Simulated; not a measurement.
# How CdO expands on heating

Monteponite (CdO), cubic, space group Fm3̄m (No. 225), with a = 4.690 Å. Computed with PBEsol phonons in the quasi-harmonic approximation.

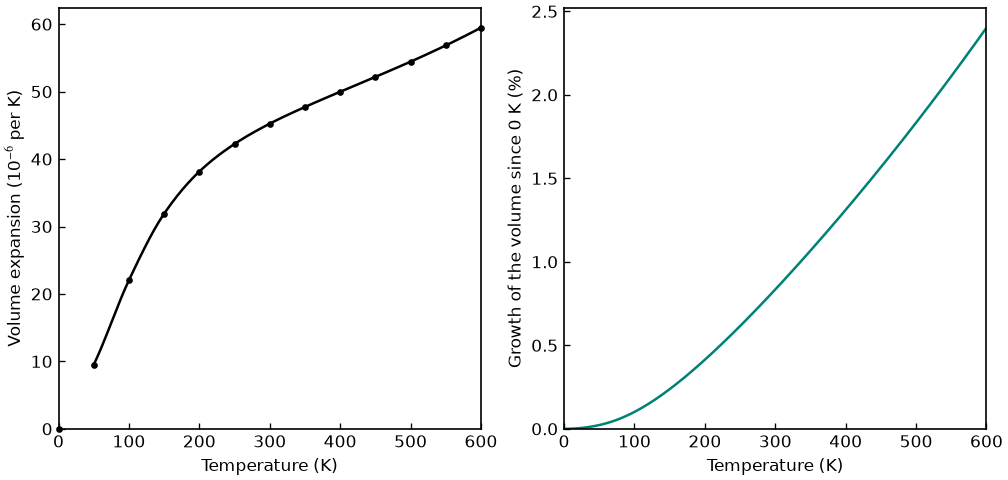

At 300 K the volume grows by 45.2 × 10⁻⁶ per kelvin, which is 15.1 × 10⁻⁶ for a length. From 0 to 600 K the volume grows by 2.40 % in all. These are quasi-harmonic values: phonons at several volumes, no other anharmonic effects.

Measured cost of this study's runs, whether or not they are used above (unnamed code, PBEsol, CdO, 2 atoms), all on 8 threads of Arm Neoverse V1, shared host:

| run | k-mesh | cutoff | q-mesh | runs | wall time |
| --- | --- | --- | --- | --- | --- |
| SCF | 6×6×6 | 420 eV | – | 1 | 0.74 s |
| cell relaxation | 16×16×16 | 420 eV | – | 2 | 2.1 to 2.4 s each |
| DFPT phonons and thermal expansion | 16×16×16 | 487.2 eV | 2×2×2 | 1 | 6.9 min |
